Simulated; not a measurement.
# AlBFH₄NO: one molecule under many settings, part 2 of 2

Gaussian basis; the settings change from run to run.

### Step 7. B3LYP/ANO-RCC-VTZP

Set apart from the defaults: D4 dispersion.

File in.yaml:

```yaml
crystal:
  periodic: [false, false, false]
  atoms:
    - {symbol: O, position_ang: [1.544528, 1.102875, -1.280216]}
    - {symbol: B, position_ang: [0.430166, 0.771050, -0.568523]}
    - {symbol: F, position_ang: [-0.569544, 1.668285, -0.477207]}
    - {symbol: N, position_ang: [0.303230, -0.484016, 0.069926]}
    - {symbol: Al, position_ang: [-1.047719, -1.140487, 1.049326]}
    - {symbol: H, position_ang: [1.491508, 1.984059, -1.657102]}
    - {symbol: H, position_ang: [1.111934, -1.075882, -0.065400]}
    - {symbol: H, position_ang: [-0.838126, -2.604089, 1.614106]}
    - {symbol: H, position_ang: [-2.337379, -0.267992, 1.297890]}
basis:
  gaussian: {orbitals: ANO-RCC-VTZP}
hamiltonian: {xc: {name: B3LYP}, dispersion: d4}
output: {forces: true}
```

Launch:

```sh
$ dft run in.yaml --threads 2 --pin off --events-out ev --progress --plain --max-ram 4352MiB
```

Standard output, shortened:

```text
Functional definition: B3LYP
  name "B3LYP"
  cite "Stephens, Devlin, Chabalowski & Frisch, J. Phys. Chem. 98, 11623 (1994) doi:10.1021/j100096a001"
  cite "Becke, Phys. Rev. A 38, 3098 (1988) doi:10.1103/PhysRevA.38.3098"
  cite "Lee, Yang & Parr, Phys. Rev. B 37, 785 (1988) doi:10.1103/PhysRevB.37.785"
  cite "Vosko, Wilk & Nusair, Can. J. Phys. 58, 1200 (1980) doi:10.1139/p80-159"
[...]
1550 factors; their error is unknown
[...]
mean field -13618.62432323 eV, -500.4752128436 hartree, gradient 3.4e-5 eV, S^2 0.000000; 0 other end points of the search recorded, 0 dependent functions left out
[...]
reference -13618.62464843 eV, -500.4752247944 hartree; 23, 23 occupied and 187, 187 virtual orbitals, 1550 factors
Total energy: -13618.87909679 eV, -500.4845755992 hartree
Relativity: scalar
Atom 0 at     1.544528     1.102875    -1.280216 Å, force     0.067839     0.046167    -0.055257 eV/Å
Atom 1 at     0.430166     0.771050    -0.568523 Å, force     0.048132    -0.132108     0.036285 eV/Å
Atom 2 at    -0.569544     1.668285    -0.477207 Å, force    -0.130275     0.129894     0.006023 eV/Å
Atom 3 at     0.303230    -0.484016     0.069926 Å, force     0.091909     0.003978    -0.048044 eV/Å
Atom 4 at    -1.047719    -1.140487     1.049326 Å, force    -0.186101    -0.121645     0.149131 eV/Å
Atom 5 at     1.491508     1.984059    -1.657102 Å, force     0.042887     0.040322    -0.040003 eV/Å
Atom 6 at     1.111934    -1.075882    -0.065400 Å, force    -0.006282    -0.006875     0.006385 eV/Å
Atom 7 at    -0.838126    -2.604089     1.614106 Å, force    -0.018886     0.101066    -0.036758 eV/Å
Atom 8 at    -2.337379    -0.267992     1.297890 Å, force     0.090777    -0.060801    -0.017763 eV/Å
Dipole moment:     0.139302    -0.039993    -0.051674 e Å
```

Wall time 14 s (2 threads of Arm Neoverse V1, shared host); peak memory 0.72 GiB.

Largest force 0.268 eV/Å, dipole 0.74 D.

### Step 8. B97M-V/cc-pVDZ

Changes to in.yaml since step 7:

```diff
@@ -13,4 +13,3 @@
 basis:
-  gaussian: {orbitals: ANO-RCC-VTZP}
-hamiltonian: {xc: {name: B3LYP}, dispersion: d4}
-output: {forces: true}
+  gaussian: {orbitals: cc-pVDZ}
+hamiltonian: {xc: {name: B97M-V}}
```

Launched as before.

Standard output, shortened:

```text
Functional definition: B97M-V
  name "B97M-V"
  cite "Mardirossian & Head-Gordon, J. Chem. Phys. 142, 074111 (2015) doi:10.1063/1.4907719"
  cite "Becke, J. Chem. Phys. 107, 8554 (1997) doi:10.1063/1.475007"
  cite "Vydrov & Van Voorhis, J. Chem. Phys. 133, 244103 (2010) doi:10.1063/1.3521275"
  # Of w^i u^j: cxij and so on, Table III.
[...]
  gx(w, u) = cx00 + cx01*u + cx02*u^2 + (cx10 + cx11*u)*w
  gss(w, u) = css00 + css02*u^2 + css10*w + (css32*w^3 + css42*w^4)*u^2
  gos(w, u) = cos00 + cos01*u + cos03*u^3 + cos10*w + cos32*w^3*u^2
[...]
      + integral(e_c_pw_mod_opposite_spin*gos(b97_w_opposite, b97_u_opposite)) + vv10(b, c)
1108 factors; their error is unknown
[...]
mean field -13594.34174747 eV, -499.5828446438 hartree, gradient 5.8e-5 eV, S^2 0.000000; 0 other end points of the search recorded, 0 dependent functions left out
reference -13594.34181179 eV, -499.5828470073 hartree; 23, 23 occupied and 71, 71 virtual orbitals, 1108 factors
Total energy: -13594.34181179 eV, -499.5828470073 hartree
```

Run time: 6.5 s. Hardware: 2 threads of Arm Neoverse V1, shared host.

### Step 9. revPBE0/ANO-RCC-VTZP

This run has a grid of angular degree 23, a point charge of 1.00 e beside it.

Changes to in.yaml since step 8:

```diff
@@ -13,3 +13,4 @@
 basis:
-  gaussian: {orbitals: cc-pVDZ}
-hamiltonian: {xc: {name: B97M-V}}
+  gaussian: {orbitals: ANO-RCC-VTZP, final_grid: {core_spheres: 8, valence_spheres: 7, degree: 23}, point_charges: [{charge: 1.00, position_ang: [5.114, 0.656, -0.294]}]}
+hamiltonian: {xc: {name: revPBE0}}
+output: {forces: true}
```

The command is unchanged.

Standard output, shortened:

```text
Functional definition: revPBE0
  name "revPBE0"
  cite "Zhang & Yang, Phys. Rev. Lett. 80, 890 (1998) doi:10.1103/PhysRevLett.80.890"
  cite "Adamo & Barone, J. Chem. Phys. 110, 6158 (1999) doi:10.1063/1.478522"
  cite "Perdew, Burke & Ernzerhof, Phys. Rev. Lett. 77, 3865 (1996) doi:10.1103/PhysRevLett.77.3865"
[...]
1557 factors; their error is unknown
[...]
mean field -13613.00853163 eV, -500.2688363086 hartree, gradient 3.6e-5 eV, S^2 0.000000; 0 other end points of the search recorded, 0 dependent functions left out
[...]
reference -13613.00859797 eV, -500.2688387469 hartree; 23, 23 occupied and 187, 187 virtual orbitals, 1557 factors
Total energy: -13613.00859797 eV, -500.2688387469 hartree
Relativity: scalar
Atom 0 at     1.544528     1.102875    -1.280216 Å, force     1.011381     0.338901    -0.250509 eV/Å
Atom 1 at     0.430166     0.771050    -0.568523 Å, force    -0.978815    -0.229679     0.444803 eV/Å
Atom 2 at    -0.569544     1.668285    -0.477207 Å, force     0.268463    -0.037790    -0.095949 eV/Å
Atom 3 at     0.303230    -0.484016     0.069926 Å, force     0.647649     0.274863    -0.254485 eV/Å
Atom 4 at    -1.047719    -1.140487     1.049326 Å, force    -0.618383    -0.285852     0.342084 eV/Å
Atom 5 at     1.491508     1.984059    -1.657102 Å, force    -0.168905    -0.053048    -0.045691 eV/Å
Atom 6 at     1.111934    -1.075882    -0.065400 Å, force    -0.146163    -0.085695    -0.013236 eV/Å
Atom 7 at    -0.838126    -2.604089     1.614106 Å, force     0.091796     0.039028    -0.033408 eV/Å
Atom 8 at    -2.337379    -0.267992     1.297890 Å, force     0.080134     0.024628    -0.031768 eV/Å
Dipole moment:    -0.133744    -0.084993    -0.006333 e Å
```

It took 11 s on 2 threads of Arm Neoverse V1, shared host; peak memory 0.72 GiB.

Largest force 1.099 eV/Å, dipole 0.76 D.

### Step 10. CCSD/cc-pVDZ

This run has multiplicity 3.

Changes to in.yaml since step 9:

```diff
@@ -13,4 +13,5 @@
 basis:
-  gaussian: {orbitals: ANO-RCC-VTZP, final_grid: {core_spheres: 8, valence_spheres: 7, degree: 23}, point_charges: [{charge: 1.00, position_ang: [5.114, 0.656, -0.294]}]}
-hamiltonian: {xc: {name: revPBE0}}
-output: {forces: true}
+  gaussian: {orbitals: cc-pVDZ}
+magnetization: {spin_polarized: true, initial_magnetization: 2}
+hamiltonian: {xc: {name: HF}}
+correlation: {method: ccsd}
```

The command is unchanged.

Standard output, shortened:

```text
Functional definition: HF
  name "HF"
  cite "Fock, Z. Phys. 61, 126 (1930) doi:10.1007/BF01340294"
  parent pbe
[...]
877 factors; integrals over basis functions are off by at most 1.1e-3 eV
[...]
mean field -13543.06437243 eV, -497.6984358680 hartree, gradient 2.4e-6 eV, S^2 2.030496; 21 other end points of the search recorded, 0 dependent functions left out
determinant -13543.06437243 eV, -497.6984358680 hartree, with singles and doubles -13561.88341890 eV, -498.3900230698 hartree
determinant -13542.28557494 eV, -497.6698155882 hartree, with singles and doubles -13561.59808336 eV, -498.3795371821 hartree
determinant -13542.27609774 eV, -497.6694673074 hartree, with singles and doubles -13561.60641159 eV, -498.3798432389 hartree
determinant -13542.21861610 eV, -497.6673548961 hartree, with singles and doubles -13561.70526580 eV, -498.3834760641 hartree
[...]
determinant -13543.06437243 eV, -497.6984358680 hartree, with singles and doubles -13561.88703982 eV, -498.3901561363 hartree
determinant -13542.28557494 eV, -497.6698155882 hartree, with singles and doubles -13561.66947694 eV, -498.3821608480 hartree
determinant -13542.27609774 eV, -497.6694673074 hartree, with singles and doubles -13561.67372114 eV, -498.3823168192 hartree
determinant -13542.21861610 eV, -497.6673548961 hartree, with singles and doubles -13561.70961370 eV, -498.3836358466 hartree
9 core orbitals not correlated: weight in the atoms' cores, before any rotation towards them, 1.000 or more for the frozen orbitals, at most 0.000 for the correlated occupied ones
reference -13543.06437243 eV, -497.6984358680 hartree; 15, 13 occupied and 70, 72 virtual orbitals, 877 factors
second order -17.62958224 eV of doubles, -0.00000000 eV of singles
cycle   1  -18.82267421 eV  change   -6.8e-6 eV  update   2.1e-6
Total energy: -13561.88704664 eV, -498.3901563869 hartree
```

Run time: 2.2 min. Hardware: 2 threads of Arm Neoverse V1, shared host; peak memory 0.82 GiB.

⟨S²⟩ 2.030, T1 0.018.

### Step 11. The runs in one table

| level | charge | multiplicity | geometry | functions | energy (eV) | time |
| --- | --- | --- | --- | --- | --- | --- |
| B3LYP5/def2-mTZVPP | 0 | 3 | relaxed | 133 | -13590.869 | 11 s |
| LC-wPBE/def2-TZVPP | 0 | 1 | relaxed | 222 | -13594.096 | 4.4 s |
| RPBE/def2-TZVPP | 0 | 3 | scaled | 222 | -13594.847 | 14 s |
| SVWN5/aug-cc-pVTZ | 1 | 2 | scaled | 326 | -13509.494 | 19 s |
| B2GP-PLYP/6-31G | 0 | 1 | relaxed | 57 | -13579.168 | 9.5 s |
| B3LYP/ANO-RCC-VTZP | 0 | 1 | relaxed | 210 | -13618.879 | 14 s |
| B97M-V/cc-pVDZ | 0 | 1 | relaxed | 94 | -13594.342 | 6.5 s |
| revPBE0/ANO-RCC-VTZP | 0 | 1 | relaxed, point charge | 210 | -13613.009 | 11 s |
| CCSD/cc-pVDZ | 0 | 3 | relaxed | 94 | -13561.887 | 2.2 min |

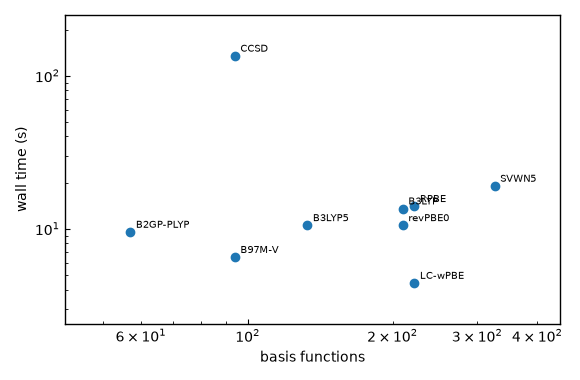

Wall time against the number of basis functions (shared host).

### Step 12. Outcome

The summary covers parts 1 to 2.

```
                                         quantity                      value
                                             runs                          9
                                         quickest  LC-wPBE/def2-TZVPP, 4.4 s
                                          slowest      CCSD/cc-pVDZ, 2.2 min
spread of total energies, same state and geometry                    39.7 eV
                  dipole, same state and geometry             0.70 to 0.77 D
```

**Reading.** Run time spans a factor of 31, from LC-wPBE/def2-TZVPP to CCSD/cc-pVDZ. The jobs differ in tasks and options as well as level. Total energies at one charge and spin differ by 40 eV between levels, so only differences within one level mean anything. Some of these runs are scalar-relativistic and others not, which shifts the totals of all-electron atoms past neon by eV; core potentials, where a basis has them, take the core out of the total altogether. At the PBE0-D4/def2-TZVP geometry and in the same state, runs without warnings or point charges leave forces up to 2.01 eV/Å (B2GP-PLYP/6-31G). At that geometry and state the dipole changes by 11 % between the lowest and highest value.
